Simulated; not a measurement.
# The hydrogen interstitial H_i (bond centre, by Se) in ZnSe (F-43m) at charge +1, part 2 of 2

How does the lattice of ZnSe (F-43m) respond to H_i (bond centre, by Se) at charge +1, and which states lie at the filling edge? The model is a cell of 54 host atoms with 1 H put in.

Plane-wave PAW DFT, r2SCAN; relaxation and single points of a defect supercell at fixed charge in a uniform background.

So far: The structure; Relaxation, r2SCAN.

**3. Single point on the relaxed structure**

Level of this step: plane-wave PAW DFT, r2SCAN; single point of a charged defect supercell on the structure relaxed with r2SCAN; PAW set soft_1.

The relaxed structure is kept and the sampling changed to a 2×2×2 shifted mesh. This run also reports how far each state near the gap is spread.

The sampling is now a 2×2×2 shifted mesh.

qp1.point/input.yaml reads:

```yaml
crystal:
  checkpoint: "../qp1.relax.run"
  host: checkpoint
total_charge: 1
basis:
  ecutwfc: 500
  xc_grid: 2
hamiltonian:
  xc: r2scan
  pseudopotentials: { kind: paw, paw: { folder: soft_1 } }
kpoints:
  mp_grid: { grid: [2, 2, 2], shift: [0.5, 0.5, 0.5] }
scf:
  occupations: { method: fermi_dirac, width: 0.01 }
  max_iter: 80
output:
  forces: true
  eigenvalues: true
  charged_corrections:
    epsilon: 7.48
    static_epsilon: 10.54
    defect_position: [0.375, 0.375, 0.541667]
  eigenstates: { localisation: true }
  populations: true
  band_densities: [{ bands: [v1, v1] }, { bands: [c1, c1] }]
  write_density: true
  write_potential: true
  volumetric_format: npy
  elf: true
checkpoint:
  read: "../qp1.relax.run"
  write: "../qp1.point.run"
  compress: false
  write_wavefunctions: false
  write_every: 100000
```

Run with:

```bash
$ dft run input.yaml --threads 4 --pin off --max-ram 15073MiB --backend cpu --events-out ev --progress --plain --runs-dir out
```

Numbers of over 12 decimals in the logs are rounded to 6 here.

The log of the run:

```text
[...]
crystal.checkpoint: the structure is that of <dir>, a `relax` run, at its step 9: its result, under r2scan at a charge of 1 e; 55 atoms read, 0 with a starting moment; crystal.structure_sha256 for this input is
[...]
Crystal: 55 atoms, lattice volume = 1227.092 Å³
Basis set: ecut = 500 eV, 30923 PW (Γ), exchange–correlation on 180×180×180 points (8 copies of the dense FFT grid, shifted against one another)
Bands: 454, of which v1, the nominal top of the filled ones, is band 378 counted from 1 (377 counted from 0)
Symmetry: 1 space group operations
[...]
k-points: 4 of 8 (time reversal used)
[...]
SCF iter   8: F=-237770.839795 eV  HF=-237770.839795 eV  |F-HF|=6.02e-9  |Δ(HF+E_count)|=   3.37e-7  Δρ=2.52e-6  dr2=7.03e-8  dr2_τ=3.16e-9  ethr=1.32e-11  ⟨swp⟩=8.5  Hψ=13457  notcnv=0
SCF 1 converged in 8 iterations: F = -237770.839795 eV  dr2 = 7.03e-8
[...]
SCF converged after 8 iterations
Free energy (F): -237770.839795 eV
[...]
Internal energy: -237770.839795 eV  (E = F + TS)
E sigma→0 (E₀):  -237770.839795 eV
Fermi energy:    7.415360 eV
[...]
--- Forces (eV/Å), atoms counted from 1 ---
  atom   1  Zn    -0.02948152    -0.02919405    -0.02894715
  atom   2  Se     0.02311916     0.02361295     0.02794849
  [... 9 atoms left out ...]
  atom  12  Se     0.05271804    -0.02076493     0.03543800
  [... 3 atoms left out ...]
  atom  16  Se     0.02456561     0.01263396     0.03351046
  [... 7 atoms left out ...]
  atom  24  Se    -0.02150742     0.05326942     0.03499595
  [... 2 atoms left out ...]
  atom  27  Zn    -0.02112744    -0.02049645    -0.01270364
  atom  28  Se    -0.00943228    -0.00862318     0.10942294
  atom  29  Zn    -0.03454200    -0.03657875     0.00889874
  atom  30  Se     0.02458070     0.02498586     0.02910152
  [... 2 atoms left out ...]
  atom  33  Zn    -0.02060310    -0.00921140    -0.04318594
  [... 11 atoms left out ...]
  atom  45  Zn    -0.00959365    -0.02095088    -0.04350246
  [... 9 atoms left out ...]
  atom  55  H      0.08671274     0.08624601    -0.11689502
  max |Σ_I F_I| component: 1.88e-4 eV/Å
--- Charged-cell corrections in eV (Makov–Payne, q = +1.000 e, ε = 7.480 of the electrons, 10.540 with the ions) ---
[...]
E_corr1          = +0.259677  (monopole, q²α_M/2εL)
  F Makov-Payne    = n/a  (the rows are of the electrons' constant alone; dft place-levels tells what screens the charge)
[...]
--- Band table (eV) ---
[...]
[... further k-points left out ...]
--- Löwdin populations: 55 sites ---
  site symbol       q [e]
     0     Zn     10.7019
     1     Se     17.1014
  [... 9 atoms left out ...]
    11     Se     17.0872
  [... 3 atoms left out ...]
    15     Se     17.0947
  [... 7 atoms left out ...]
    23     Se     17.0871
  [... 2 atoms left out ...]
    26     Zn     10.7033
    27     Se     16.5775
    28     Zn     10.7359
    29     Se     17.0841
  [... 2 atoms left out ...]
    32     Zn     10.7046
  [... 11 atoms left out ...]
    44     Zn     10.7046
  [... 9 atoms left out ...]
    54      H      0.9741
  spilling = 0.006518 (of n_electrons = 756.000000)
--- Band densities, each state counted as filled ---
  window                                       electrons  max residual (eV)  cut levels
  bands: [v1, v1]                               2.000000            9.1e-10           0
  bands: [c1, c1]                               2.000000             5.3e-5           0
```

It took 4.5 min on 4 threads of Arm Neoverse V2, shared host; peak memory 11 GiB; 18 min of CPU time.

Reading the cycles: dr2 is the Hartree energy of the density residual (eV), the measure of convergence; HF is the Harris–Foulkes estimate of the energy, which meets the free energy F at convergence.

Under r2SCAN at a 2×2×2 shifted mesh the largest force component on this structure is 0.12 eV/Å, so it isn't at rest in these settings.

States next to the filling edge at the first k-point, on the run's own zero (eigenstates.tsv). The participation number counts the atoms that a state is spread over, of 55; bands count from 0.

| spin | band | energy (eV) | occupation | participation | largest share on | share |
| --- | --- | --- | --- | --- | --- | --- |
| both | 372 | 5.575 | 2.00 | 40.6 | Se2 | 0.04 |
| both | 373 | 5.589 | 2.00 | 37.9 | Se10 | 0.04 |
| both | 374 | 5.765 | 2.00 | 41.2 | Se54 | 0.04 |
| both | 375 | 5.766 | 2.00 | 42.2 | Se2 | 0.04 |
| both | 376 | 6.172 | 2.00 | 38.1 | Se52 | 0.04 |
| both | 377 | 6.186 | 2.00 | 39.8 | Se50 | 0.04 |
| both | 378 | 8.643 | 0.00 | 51.4 | Zn29 | 0.04 |
| both | 379 | 9.030 | 0.00 | 10.2 | H55 | 0.19 |
| both | 380 | 9.424 | 0.00 | 46.5 | Zn29 | 0.04 |
| both | 381 | 9.514 | 0.00 | 31.9 | Zn29 | 0.10 |
| both | 382 | 9.637 | 0.00 | 39.0 | Zn29 | 0.06 |

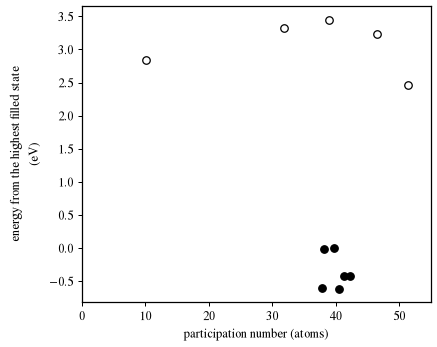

States next to the filling edge at the first k-point: energy against spread. Filled marks are occupied, open marks empty.

Under r2SCAN at the first k-point of a 2×2×2 shifted mesh, the highest filled state is spread over 40 of 55 atoms, and the lowest empty one, 2.46 eV above it, is spread over 51 of 55 atoms.

Valence electrons by atom (Löwdin), nearest atoms first, with the excess over far atoms of the same element, which can also hold differences between inequivalent host sites (the log counts sites from 0):

| atom | distance from the centre (Å) | electrons | excess |
| --- | --- | --- | --- |
| H55 | 0.21 | 0.974 | - |
| Se28 | 1.62 | 16.578 | -0.522 |
| Zn29 | 1.93 | 10.736 | 0.033 |
| Se12 | 3.13 | 17.087 | -0.013 |
| Se30 | 3.13 | 17.084 | -0.016 |
| Se24 | 3.14 | 17.087 | -0.013 |
| Zn27 | 3.23 | 10.703 | 0.000 |
| Zn33 | 3.26 | 10.705 | 0.001 |

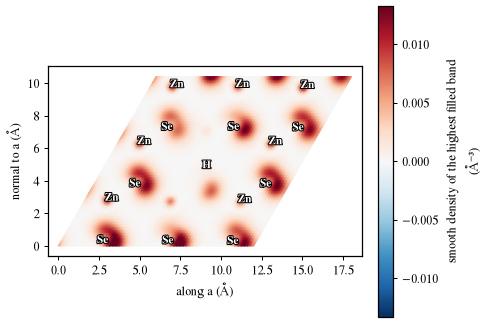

Smooth density of the highest filled band in the ac plane at fractional y = 0.375, through the centre, with atoms of Zn and Se and H within 0.45 Å of it.

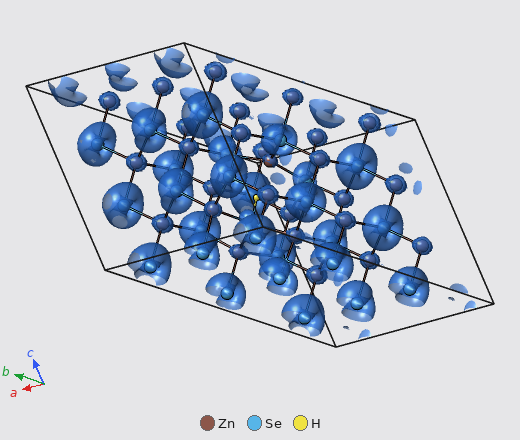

Surfaces of smooth density of the highest filled band = ±0.0058 Å⁻³, which hold about 50 % of the integral of its size. The two colours are the two signs.

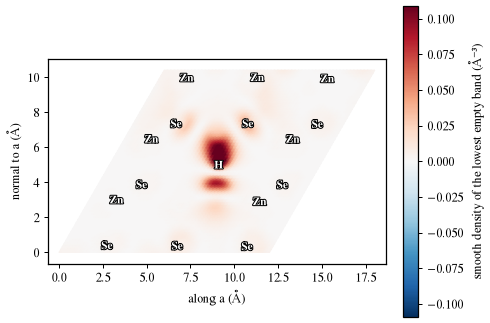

Smooth density of the lowest empty band in the ac plane at fractional y = 0.375, through the centre, with atoms of Zn and Se and H within 0.45 Å of it.

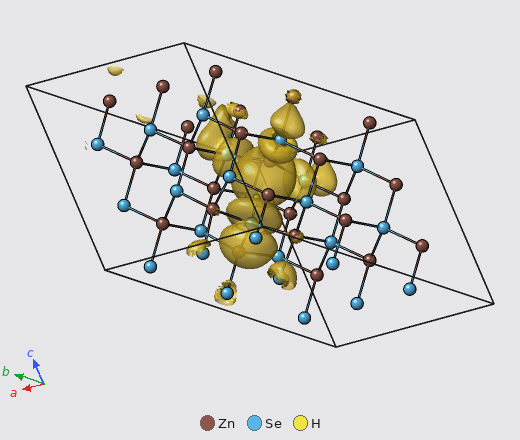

Surfaces of smooth density of the lowest empty band = ±0.0059 Å⁻³, which hold about 50 % of the integral of its size. The two colours are the two signs.

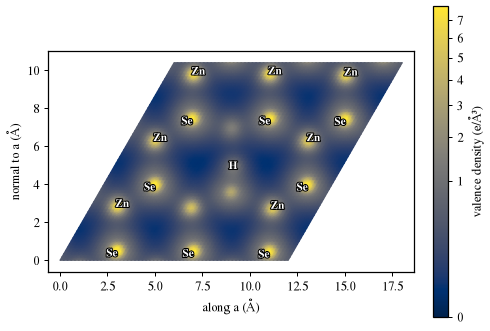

Valence density in the ac plane at fractional y = 0.375, through the centre, with atoms of Zn and Se and H within 0.45 Å of it. It is the smooth field of the valence electrons, not physical close to the nuclei. The colour scale is stretched toward low values.

From the caveats of place-levels on the r2SCAN run of this state at a 2×2×2 shifted mesh, each cut to its opening words:

- charge +1: it parts from the run at its places by a charge that spreads by about 2.6 Å along one vector (1.7 Å or more is wide), by its potential at epsilon 7.48, taken [...]

**4. Summary of results**

```
charge                                                                 : +1
total moment                                                           : none, the run has no spin polarisation
energy gained in the first finished relaxation of this state as set up : 4.84 eV, from the start as set up
largest displacement from the places given at the start                : 0.71 Å
neighbours of H55                                                      : Se 1.46, Zn 2.10, Zn 3.10, Zn 3.11, Se 3.14, Zn 3.24, Se 3.30, Se 3.30 Å
highest filled state at the first k-point                              : spread over 40 of 55 atoms
lowest empty state at the first k-point                                : 2.46 eV above it, spread over 51 of 55 atoms
```

In words: At charge +1 the cell relaxes by 4.84 eV from its start (a figure that depends in part on that start) in its first finished relaxation; after the last one (r2SCAN) atoms stand up to 0.71 Å from the places given at the start; at the first k-point the highest filled state is spread over 40 of 55 atoms and the lowest empty one lies 2.46 eV above it. place-levels (r2SCAN) holds charge +1 at 0 μB, and puts (+1/0) at 1.96 eV (no change of the lowest state) above the valence top, with a gap of 1.86 eV. The energy fell by 4.837 eV from the randomly displaced start; against the sites as typed, Zn29 ends farthest off, by 0.71 Å. Against a neutral run at the same places, place-levels reads the difference in charge as wide (2.56 Å where it is widest against the cell, wide from 1.70 Å); the carrier so read can be that of either run. Limits: r2SCAN makes the gap too small and tends to spread out bound carriers; force components of up to 0.12 eV/Å remain in a run at the final settings.

[Logs are printed without paths, hosts, clocks, repeated set-up lines and the standing remarks that a program may print on its own settings, such as how far it seeks lower states.]

[Hosts, paths, dates, database ids (printed as entryN), source tags and the programs' standing remarks are cut or masked in the printed files.]

[A defect's name tells the site on which it was built; relaxed atoms can leave that site.]

[For some hosts the program warned that the k-mesh of the response run may be too coarse for force constants and the static dielectric constant; such warnings are not shown here.]
